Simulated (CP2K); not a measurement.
# C9H18O (2-nonanone), step by step

Wanted: a structure relaxation (singlet C9H18O, MNDO), then energy and gradient (doublet C9H18O+, MNDO), then a geometry optimisation (doublet C9H18O+, MNDO) of C9H18O. 

The calculation is run with CP2K 2026.2.

2 further runs of the same task are left out: 1 that didn't finish, 1 set aside as unsound or not needed.

**The experiment to reproduce.**

From CRC Handbook of Chemistry and Physics, for the gas at 298.15 K: heat of formation -81.4 kcal/mol.

How close the calculation comes is told below.

## 1. The molecule

C9H18O has 28 atoms, charge 0, and is taken as a singlet. As SMILES, `CCCCCCCC(C)=O`. The shape is that of a GFN2-xTB optimisation. This is one conformer, not always the lowest. The run starts from this shape.

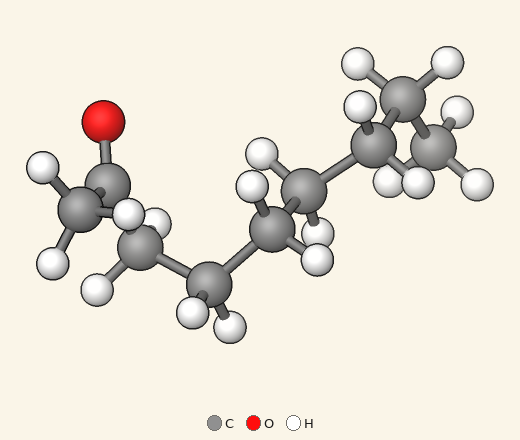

Viewed from a chosen angle; carbon grey, oxygen red, hydrogen white.

## 2. A structure relaxation at MNDO (run 1)

Input file calc.inp:

```
&GLOBAL
  PROJECT calc
  RUN_TYPE GEO_OPT
  PRINT_LEVEL LOW
&END GLOBAL

&MOTION
  &GEO_OPT
    OPTIMIZER LBFGS
    MAX_ITER 100
    MAX_FORCE 4.5E-04
    RMS_FORCE 3.0E-04
  &END GEO_OPT
  &PRINT
    &TRAJECTORY
      &EACH
        GEO_OPT 1
      &END EACH
    &END TRAJECTORY
    &FORCES ON
      &EACH
        GEO_OPT 1
      &END EACH
    &END FORCES
    &RESTART OFF
    &END RESTART
    &RESTART_HISTORY OFF
    &END RESTART_HISTORY
  &END PRINT
&END MOTION

&FORCE_EVAL
  METHOD QS
  &DFT
    CHARGE 0
    MULTIPLICITY 1
    &QS
      METHOD MNDO
      EPS_DEFAULT 1.0E-10
      &SE
        &COULOMB
          CUTOFF [angstrom] 50
          RC_RANGE [angstrom] 0
        &END COULOMB
        &EXCHANGE
          CUTOFF [angstrom] 50
          RC_RANGE [angstrom] 0
        &END EXCHANGE
      &END SE
    &END QS
    &POISSON
      PERIODIC NONE
      POISSON_SOLVER ANALYTIC
    &END POISSON
    &SCF
      SCF_GUESS ATOMIC
      EPS_SCF 1.0E-07
      MAX_SCF 150
      ADDED_MOS 2
      &DIAGONALIZATION
        ALGORITHM STANDARD
      &END DIAGONALIZATION
      &MIXING
        METHOD DIRECT_P_MIXING
        ALPHA 0.4
      &END MIXING
    &END SCF
    &PRINT
      &MOMENTS
        PERIODIC F
        REFERENCE COM
        MAX_MOMENT 1
      &END MOMENTS
      &MULLIKEN OFF
      &END MULLIKEN
      &HIRSHFELD OFF
      &END HIRSHFELD
    &END PRINT
  &END DFT
  &SUBSYS
    &CELL
      ABC [angstrom] 12.5 12.3 16.5
      PERIODIC NONE
    &END CELL
    &COORD
      C     -1.600830     0.826580     3.483950
      C     -0.760970    -0.390890     3.115330
      C      0.347230    -0.077930     2.109560
      C     -0.180270     0.308350     0.729110
      C      0.958620     0.467620    -0.276370
      C      0.506920     1.041080    -1.620400
      C     -0.495360     0.145330    -2.357040
      C      0.037910    -1.248230    -2.612940
      C      1.279680    -1.319390    -3.467590
      O     -0.496740    -2.232680    -2.169220
      H     -2.147380     1.200100     2.622100
      H     -2.323120     0.566780     4.254630
      H     -0.967250     1.625370     3.864090
      H     -0.302580    -0.789790     4.023620
      H     -1.408880    -1.168190     2.704330
      H      0.970730     0.730420     2.500340
      H      0.980890    -0.962180     2.004300
      H     -0.732120     1.247950     0.793830
      H     -0.864560    -0.468810     0.385820
      H      1.712000     1.138110     0.146230
      H      1.432500    -0.504380    -0.431990
      H      0.039450     2.014530    -1.454140
      H      1.383150     1.201500    -2.252160
      H     -1.416770     0.062090    -1.779850
      H     -0.735390     0.600110    -3.321220
      H      2.146370    -1.086020    -2.851130
      H      1.400730    -2.325800    -3.860890
      H      1.236040    -0.601630    -4.282300
    &END COORD
    &TOPOLOGY
      &CENTER_COORDINATES
      &END CENTER_COORDINATES
    &END TOPOLOGY
  &END SUBSYS
&END FORCE_EVAL
```

Launch:

```sh
OMP_NUM_THREADS=1 cp2k.psmp calc.inp > calc.out
```

Log:

```text
CP2K| version string:                                       CP2K version 2026.2
 CP2K| Input file name                                                  calc.inp

 GLOBAL| Basis set file name                                           BASIS_SET
 GLOBAL| Potential file name                                           POTENTIAL
 GLOBAL| Coordinate file name                                      __STD_INPUT__
 GLOBAL| Method name                                                        CP2K
 GLOBAL| Project name                                                       calc
 GLOBAL| Run type                                                        GEO_OPT
 GLOBAL| FFT library                                                       FFTW3
 GLOBAL| Diagonalization library                                       ScaLAPACK
 GLOBAL| Global print level                                                  LOW
 GLOBAL| Total number of message passing processes                             1
 GLOBAL| Number of threads for this process                                    1
 GLOBAL| CPU model name                                                  UNKNOWN

 GENERATE|  Preliminary Number of Bonds generated:                             0
 GENERATE|  Achieved consistency in connectivity generation.

                                   2008 - 2015

 SEMIEMPIRICAL|                             Coulomb Integral cutoff/taper values
 SEMIEMPIRICAL| Cutoff [a.u.]                                             94.486
 SEMIEMPIRICAL| Taper  [a.u.]                                             94.486
 SEMIEMPIRICAL| Range  [a.u.]                                              0.000

 SEMIEMPIRICAL|                            Exchange Integral cutoff/taper values
 SEMIEMPIRICAL| Cutoff [a.u.]                                             94.486
 SEMIEMPIRICAL| Taper  [a.u.]                                             94.486
 SEMIEMPIRICAL| Range  [a.u.]                                              0.000

 TOTAL NUMBERS AND MAXIMUM NUMBERS

  Total number of            - Atomic kinds:                                   3
                             - Atoms:                                         28
                             - Shell sets:                                    38
                             - Shells:                                        38
                             - Primitive Cartesian functions:                228
                             - Cartesian basis functions:                     58
                             - Spherical basis functions:                     58

  Maximum angular momentum of the orbital basis functions:                     1

 SCF PARAMETERS         Density guess:                                    ATOMIC
                        --------------------------------------------------------
                        max_scf:                                             150
                        max_scf_history:                                       0
                        max_diis:                                              4
                        --------------------------------------------------------
                        eps_scf:                                        1.00E-07
                        eps_scf_history:                                0.00E+00
                        eps_diis:                                       1.00E-01
                        eps_eigval:                                     1.00E-05
                        --------------------------------------------------------
                        level_shift [a.u.]:                             0.000000
                        added MOs                                         2    0
                        --------------------------------------------------------
                        Mixing method:                           DIRECT_P_MIXING
                        --------------------------------------------------------
                        No outer SCF

 *******************************************************************************
 ***                     STARTING GEOMETRY OPTIMIZATION                      ***
 ***                                 L-BFGS                                  ***
 *******************************************************************************

 L-BFGS| RUNNING THE L-BFGS-B CODE
 L-BFGS| Machine precision = 2.220D-16

 L-BFGS| N =           84    M =            5
 L-BFGS| This problem is unconstrained.

 L-BFGS| At X0         0 variables are exactly at the bounds

 --------------------------
 OPTIMIZATION STEP:      1
 --------------------------

 Extrapolation method: initial_guess

 Number of electrons:                                                         60
 Number of occupied orbitals:                                                 30
 Number of molecular orbitals:                                                32

 Number of orbital functions:                                                 58
 Number of independent orbital functions:                                     58

 SCF WAVEFUNCTION OPTIMIZATION

[... 57 lines left out ...]
  Step     Update method      Time    Convergence         Total energy    Change
[... 88 lines left out ...]
 SE_DIPOLE| Moment [a.u.]          -0.44800903      -0.82201957       0.31779655
[... 72 lines left out ...]
  *** SCF run converged in    21 steps ***
[... 38 lines left out ...]
 OPT| Maximum gradient is converged                                           NO
[... 71 lines left out ...]
 OPT| Maximum step size is converged                                          NO
[... 65 lines left out ...]
 SE_DIPOLE| Moment [Debye]         -1.07950640      -1.97179256       0.77452194
[... 70 lines left out ...]
  Total energy [eV]:                                        -1729.70716103235463
[... 34 lines left out ...]
 OPT| Convergence limit for RMS gradient                            0.0003000000
[... 73 lines left out ...]
 OPT| Convergence limit for RMS step size                           0.0015000000
[... 58 lines left out ...]
 SE_DIPOLE| Derivative [a.u.]       0.00000000       0.00000000       0.00000000
[... 71 lines left out ...]
  Heat of formation [kcal/mol]:                               -72.43610766647348
[... 32 lines left out ...]
 OPT| RMS gradient is converged                                               NO
[... 68 lines left out ...]
 OPT| RMS step size is converged                                              NO
[... 65 lines left out ...]
 OPT| Total energy [hartree]                                      -63.5689686370
[... 65 lines left out ...]
 SE_DIPOLE| Dipole type                                             non-periodic
[... 49 lines left out ...]
  Step     Update method      Time    Convergence         Total energy    Change
[... 58 lines left out ...]
 OPT| Convergence limit for maximum gradient                        0.0004500000
[... 74 lines left out ...]
 OPT| Convergence limit for maximum step size                       0.0030000000
[... 57 lines left out ...]
 SE_DIPOLE| Moment [a.u.]          -0.47589981      -0.77378018       0.28997245
[... 66 lines left out ...]
  *** SCF run converged in    15 steps ***
[... 38 lines left out ...]
 OPT| Maximum gradient is converged                                           NO
[... 73 lines left out ...]
 OPT| Maximum gradient is converged                                          YES
[... 70 lines left out ...]
 OPT| Maximum step size is converged                                          NO
[... 61 lines left out ...]
 SE_DIPOLE| Moment [Debye]         -1.14451674      -1.92199316       0.83521275
[... 69 lines left out ...]
  Total energy [eV]:                                        -1729.91486850367892
[... 34 lines left out ...]
 OPT| Convergence limit for RMS gradient                            0.0003000000
[... 69 lines left out ...]
 OPT| Convergence limit for RMS step size                           0.0015000000
[... 59 lines left out ...]
 SE_DIPOLE| Derivative [a.u.]       0.00000000       0.00000000       0.00000000
[... 72 lines left out ...]
  Heat of formation [kcal/mol]:                               -75.71290900241274
[... 32 lines left out ...]
 OPT| RMS gradient is converged                                               NO
[... 71 lines left out ...]
 OPT| RMS step size is converged                                              NO
[... 69 lines left out ...]
 OPT| Total energy [hartree]                                      -63.5732532922
[... 64 lines left out ...]
 SE_DIPOLE| Dipole type                                             non-periodic
[... 49 lines left out ...]
  Step     Update method      Time    Convergence         Total energy    Change
[... 78 lines left out ...]
 SE_DIPOLE| Moment [a.u.]          -0.44222072      -0.75735091       0.33568932
[... 67 lines left out ...]
  *** SCF run converged in    16 steps ***
[... 38 lines left out ...]
 OPT| Maximum gradient is converged                                           NO
[... 71 lines left out ...]
 OPT| Maximum step size is converged                                          NO
[... 61 lines left out ...]
 SE_DIPOLE| Moment [Debye]         -1.11245887      -1.92423208       0.85940050
[... 71 lines left out ...]
  Total energy [eV]:                                        -1729.91726148605176
[... 34 lines left out ...]
 OPT| Convergence limit for RMS gradient                            0.0003000000
[... 66 lines left out ...]
 OPT| Convergence limit for RMS step size                           0.0015000000
[... 61 lines left out ...]
 SE_DIPOLE| Derivative [a.u.]       0.00000000       0.00000000       0.00000000
[... 1 line left out ...]
 ENERGY| Total FORCE_EVAL ( QS ) energy [hartree]            -63.573301398988264

 L-BFGS| At iterate   71    f= -6.35733D+01    |proj g|=  3.30494D-04

 OPT| **************************************************************************
 OPT| Step number                                                             71
 OPT| Optimization method                                                  LBFGS
 OPT| Total energy [hartree]                                      -63.5733013990
 OPT| Effective energy change [hartree]                            -0.0000046403
 OPT| Decrease in energy                                                     YES
 OPT| Used time [s]                                                        0.047
 OPT|
 OPT| Maximum step size                                             0.0013067023
 OPT| Convergence limit for maximum step size                       0.0030000000
 OPT| Maximum step size is converged                                         YES
 OPT|
 OPT| RMS step size                                                 0.0005145919
 OPT| Convergence limit for RMS step size                           0.0015000000
 OPT| RMS step size is converged                                             YES
 OPT|
 OPT| Maximum gradient                                              0.0003304943
 OPT| Convergence limit for maximum gradient                        0.0004500000
 OPT| Maximum gradient is converged                                          YES
 OPT|
 OPT| RMS gradient                                                  0.0001409474
 OPT| Convergence limit for RMS gradient                            0.0003000000
 OPT| RMS gradient is converged                                              YES
 OPT| **************************************************************************
 OPT| Estimated peak process memory after this step [MiB]                    140

 *******************************************************************************
 ***                    GEOMETRY OPTIMIZATION COMPLETED                      ***
 *******************************************************************************

 write_final_structure: Optimization converged, writing XYZ file gladly:
  calc-FINAL-1_71.xyz

 write_final_structure: Optimization converged, writing CIF file gladly:
  calc-FINAL-1_71.cif

 write_final_structure: Done!

                    Reevaluating energy at the minimum

 Extrapolation method: ASPC

 Number of electrons:                                                         60
 Number of occupied orbitals:                                                 30
 Number of molecular orbitals:                                                32

 Number of orbital functions:                                                 58
 Number of independent orbital functions:                                     58

 SCF WAVEFUNCTION OPTIMIZATION

  Step     Update method      Time    Convergence         Total energy    Change
  ------------------------------------------------------------------------------
     1 P_Mix/Diag. 0.40E+00    0.0     0.00250403       -63.5732484573 -6.36E+01
     2 P_Mix/Diag. 0.40E+00    0.0     0.00188100       -63.5732631678 -1.47E-05
     3 DIIS/Diag.  0.19E-03    0.0     0.00235687       -63.5732746105 -1.14E-05
     4 DIIS/Diag.  0.73E-04    0.0     0.00009979       -63.5733013182 -2.67E-05
     5 DIIS/Diag.  0.14E-03    0.0     0.00007043       -63.5733011519  1.66E-07
     6 DIIS/Diag.  0.96E-04    0.0     0.00018222       -63.5733012744 -1.23E-07
     7 DIIS/Diag.  0.17E-05    0.0     0.00000451       -63.5733013990 -1.25E-07
     8 DIIS/Diag.  0.37E-06    0.0     0.00000182       -63.5733013990 -2.87E-11
     9 DIIS/Diag.  0.24E-06    0.0     0.00000047       -63.5733013990 -3.38E-12
    10 DIIS/Diag.  0.22E-06    0.0     0.00000024       -63.5733013990 -1.11E-12
    11 DIIS/Diag.  0.20E-06    0.0     0.00000077       -63.5733013990 -2.27E-13
    12 DIIS/Diag.  0.14E-06    0.0     0.00000038       -63.5733013990 -1.14E-13
    13 DIIS/Diag.  0.14E-06    0.0     0.00000019       -63.5733013990 -3.69E-13
    14 DIIS/Diag.  0.12E-06    0.0     0.00000016       -63.5733013990  5.68E-13
    15 DIIS/Diag.  0.10E-06    0.0     0.00000015       -63.5733013990 -7.39E-13
    16 DIIS/Diag.  0.85E-07    0.0     0.00000004       -63.5733013990  2.56E-13

  *** SCF run converged in    16 steps ***

  Core-core repulsion energy [eV]:                           7246.26712649935780
  Core Hamiltonian energy [eV]:                             -2626.38409437704058
  Two-electron integral energy [eV]:                       -12699.60107903748030
  Electronic energy [eV]:                                   -8976.18463389578028

  Total energy [eV]:                                        -1729.91750739642248

  Atomic reference energy [eV]:                              1726.63248599811413
  Heat of formation [kcal/mol]:                               -75.75439908650753

 SE_DIPOLE| Dipole type                                             non-periodic
 SE_DIPOLE| Moment [a.u.]          -0.43344504      -0.75891032       0.34028375
 SE_DIPOLE| Moment [Debye]         -1.10170730      -1.92895745       0.86491495
 SE_DIPOLE| Derivative [a.u.]       0.00000000       0.00000000       0.00000000

 ENERGY| Total FORCE_EVAL ( QS ) energy [hartree]            -63.573301398988463

 MEMORY| Estimated peak process memory [MiB]                                 140

 -------------------------------------------------------------------------------
 -                                                                             -
 -                                T I M I N G                                  -
 -                                                                             -
 -------------------------------------------------------------------------------
 SUBROUTINE                       CALLS  ASD         SELF TIME        TOTAL TIME
                                MAXIMUM       AVERAGE  MAXIMUM  AVERAGE  MAXIMUM
 CP2K                                 1  1.0    0.002    0.002    3.390    3.390
 cp_geo_opt                           1  2.0    0.000    0.000    3.385    3.385
 geoopt_lbfgs                         1  3.0    0.002    0.002    3.385    3.385
 cp_eval_at                          75  5.0    0.008    0.008    3.358    3.358
 cp_opt_gopt_step                    71  4.0    0.008    0.008    3.340    3.340
 qs_forces                           74  6.0    0.004    0.004    3.306    3.306
 qs_energies                         75  7.0    0.002    0.002    2.943    2.943
 scf_env_do_scf                      75  8.0    0.002    0.002    2.706    2.706
 scf_env_do_scf_inner_loop         1116  9.0    0.056    0.056    2.704    2.704
 qs_scf_new_mos                    1116 10.0    0.008    0.008    1.723    1.723
 rebuild_ks_matrix                 1190 10.8    0.002    0.002    0.958    0.958
 build_se_fock_matrix              1190 11.8    0.010    0.010    0.956    0.956
 calculate_dm_sparse               1190 11.0    0.006    0.006    0.869    0.869
 cp_dbcsr_plus_fm_fm_t             1190 12.0    0.011    0.011    0.860    0.860
 qs_ks_update_qs_env               1116 10.0    0.004    0.004    0.809    0.809
 -------------------------------------------------------------------------------

 -------------------------------------------------------------------------------
```

Run time: 3.6 s. Hardware: 1 thread of Arm Neoverse V2, shared host.

Steps, from the record of the run:

```csv
step,energy from the first frame kept (eV),largest force (eV/Å)
1,0.0000,3.0775
4,-0.1459,0.5606
7,-0.2243,0.7204
10,-0.2724,0.7506
13,-0.3166,0.4069
16,-0.3375,0.3473
19,-0.3464,0.3731
22,-0.3547,0.1201
25,-0.3642,0.0982
28,-0.3663,0.0692
31,-0.3704,0.1787
34,-0.3760,0.0892
37,-0.3796,0.1497
40,-0.3816,0.1422
43,-0.3832,0.0632
46,-0.3850,0.0387
49,-0.3856,0.1739
52,-0.3864,0.0334
55,-0.3870,0.0225
58,-0.3877,0.0436
61,-0.3885,0.1134
64,-0.3892,0.0507
67,-0.3898,0.0214
70,-0.3902,0.1037
72,-0.3903,0.0222
```

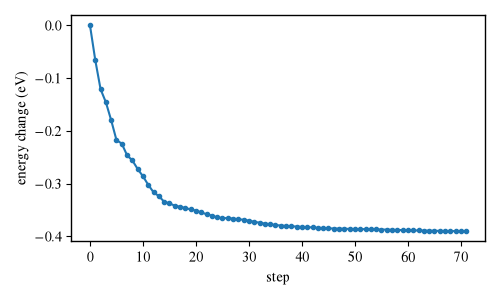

Energy along the run.

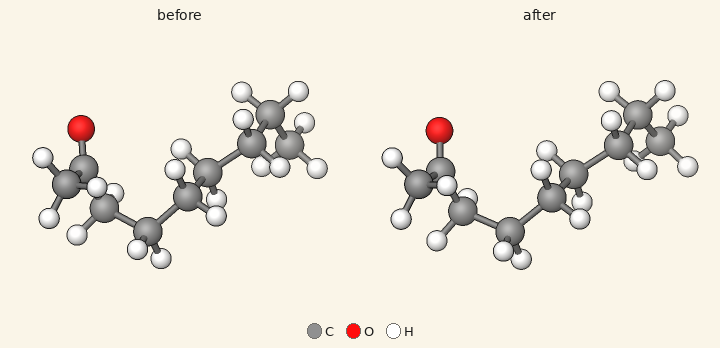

Before and after, at one scale.

After the run. Some bond lengths: C1–C2 1.530 Å, C2–C3 1.541 Å, C3–C4 1.542 Å, C4–C5 1.542 Å, C5–C6 1.542 Å, C6–C7 1.540 Å, C7–C8 1.537 Å, C8–C9 1.528 Å, C8–O10 1.227 Å, C1–H11 1.109 Å, C1–H12 1.110 Å, C1–H13 1.109 Å, C2–H14 1.116 Å, C2–H15 1.114 Å, C3–H16 1.114 Å, C3–H17 1.116 Å. Some angles: C1–C2–C3 117.0°, C2–C3–C4 116.2°, C3–C4–C5 113.6°, C4–C5–C6 116.4°, C5–C6–C7 118.9°, C6–C7–C8 116.7°, C7–C8–C9 118.7°, C7–C8–O10 120.6°, C9–C8–O10 120.6°, C1–C2–H14 107.9°.

(Part 1 of 3 ends here.)
